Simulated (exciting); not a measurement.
Consider ZrPbO3, space group Pm-3m.

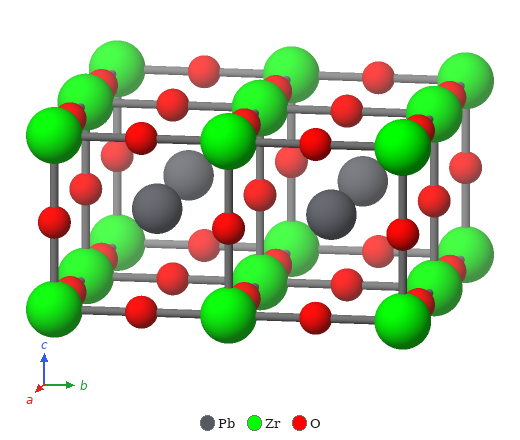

The structure (lead dark grey, zirconium green, oxygen red). 2×2×1 cells are drawn. Some periodic images of atoms are drawn too.

```xyz
5
Lattice="4.2089 0.0000 0.0000 0.0000 4.2089 0.0000 0.0000 0.0000 4.2089" Properties=species:S:1:pos:R:3 pbc="T T T"
Pb    2.1045    2.1045    2.1045
Zr    0.0000    0.0000    0.0000
O     0.0000    2.1045    0.0000
O     0.0000    0.0000    2.1045
O     2.1045    0.0000    0.0000
```

Absorber: atom 2, with 6 O at 2.10 Å (octahedral, site symmetry m-3m). Method: exciting, all-electron LAPW+lo, LDA, exchange and screened direct term (singlet BSE), 3×3×3 shifted k points, 32 conduction bands, |G+q| up to 3 bohr⁻¹ (2 in the exchange term), full RPA screening with nempty = 58, Lorentzian half width 0.79 eV.

Question: What does the Zr L₃ spectrum look like, and is there a bound core exciton?

Bound core exciton? Yes on this mesh: the first bright state (over 5 % of the brightest) lies at -1.16 eV from the Kohn–Sham onset and at -1.37 eV from the lowest bare transition of its own mesh. Maxima (height): -1.2 eV (1.00) and 2.1 eV (0.81).

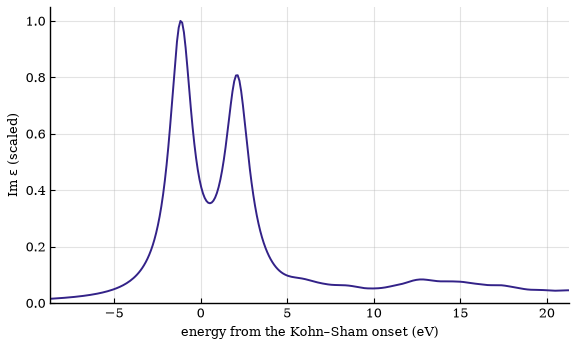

Energy from the Kohn–Sham onset, core level to the lowest empty state found on the meshes used; Im ε in relative units.

Binding energies aren't converged on 27 k points, and fine structure above the first lines is partly noise of the mesh. Exchange and the short-range direct term aren't converged in the kernel cutoff. The zero comes from the unshifted 4×4×4 ground-state mesh; it is exact only where the band minimum lies on that mesh. The conduction states carry no spin here, so the exchange coupling to the spinor core hole is only partly held. This core level is treated alone, with no coupling to its spin–orbit partner. The structure is a Materials Project entry, computed there, and may be a hypothetical form.

Measured cost of this study's runs, whether or not they are used above (exciting, LDA, LAPW, ZrPbO3, 5 atoms), on shared hosts:

| run | k-mesh | empty bands | hardware | runs | wall time |
| --- | --- | --- | --- | --- | --- |
| SCF | 4×4×4 | – | 2 MPI ranks of Arm Neoverse V1 | 2 | 93 s to 1.7 min each |
| core-level BSE | 3×3×3 | 32 | 2 MPI ranks of Arm Neoverse V1 | 1 | 16 min |
| independent-particle core spectrum, from stored matrix elements | 3×3×3 | 32 | 2 threads of Arm Neoverse V1 | 1 | 3 s |
| core-level BSE without the direct term, from stored matrix elements | 3×3×3 | 32 | 2 threads of Arm Neoverse V1 | 1 | 42 s |
| core-level BSE without exchange, from stored matrix elements | 3×3×3 | 32 | 2 threads of Arm Neoverse V1 | 1 | 42 s |
| SCF (altered settings) | 4×4×4 | – | 2 MPI ranks of Arm Neoverse V1 | 1 | 40 s |
| core-level BSE (altered settings) | 3×3×3 | 32 | 2 MPI ranks of Arm Neoverse V1 | 1 | 14 min |

Each time is that of one step. Some steps read the files of earlier runs, which need not all be listed here.

[Banner, clock and machine lines of the logs are left out without a mark of their own.]

[Logs are printed without paths, hosts, clocks, repeated set-up lines and the standing remarks that a program may print on its own settings, such as how far it seeks lower states.]

[Hosts, paths, dates, database ids (printed as entryN), source tags and the programs' standing remarks are cut or masked in the printed files.]
